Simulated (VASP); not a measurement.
# Band structures of ZnS and CdS

ZnS and CdS in one structure type (F4̄3m), both from a PBE calculation by VASP. They differ in one element alone, Zn and Cd, which stand in one column of the periodic table. Each panel has its zero at its own valence-band top.

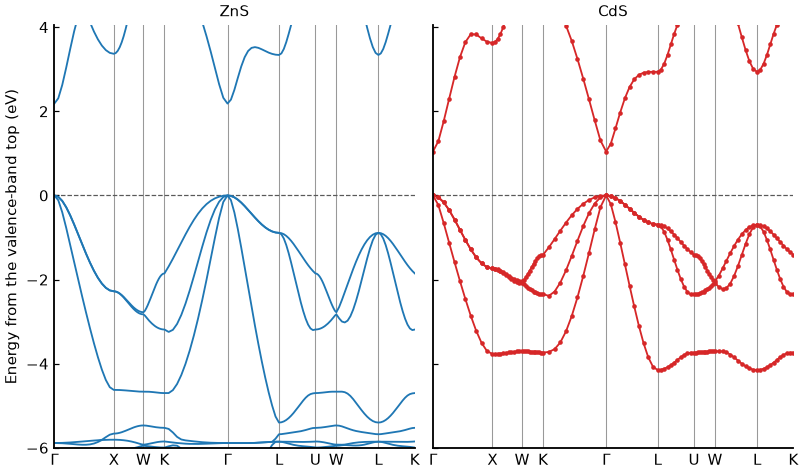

| compound | a (Å) | gap on the path (eV) | kind | valence top | conduction bottom |
| --- | --- | --- | --- | --- | --- |
| ZnS | 5.37 | 2.18 | direct | Γ | Γ |
| CdS | 5.92 | 1.04 | direct | Γ | Γ |

From ZnS to CdS the gap falls, from 2.18 to 1.04 eV. Both gaps are direct on this path. Spin–orbit coupling is left out, which matters most for the heaviest of them.

What the underlying runs cost (VASP, SCF and bands, 2 atoms), on shared hosts:

| level | formula | k-mesh | cutoff | hardware | wall time |
| --- | --- | --- | --- | --- | --- |
| PBE+D3(BJ) | ZnS | 7×7×7 | 400 eV | 2 MPI ranks of AMD EPYC 7R43 (Zen 3) | 44 s |
| PBE | CdS | 6×6×6 | 300 eV | 8 MPI ranks of Intel Xeon Platinum 8488C (Sapphire Rapids) | 10 s |
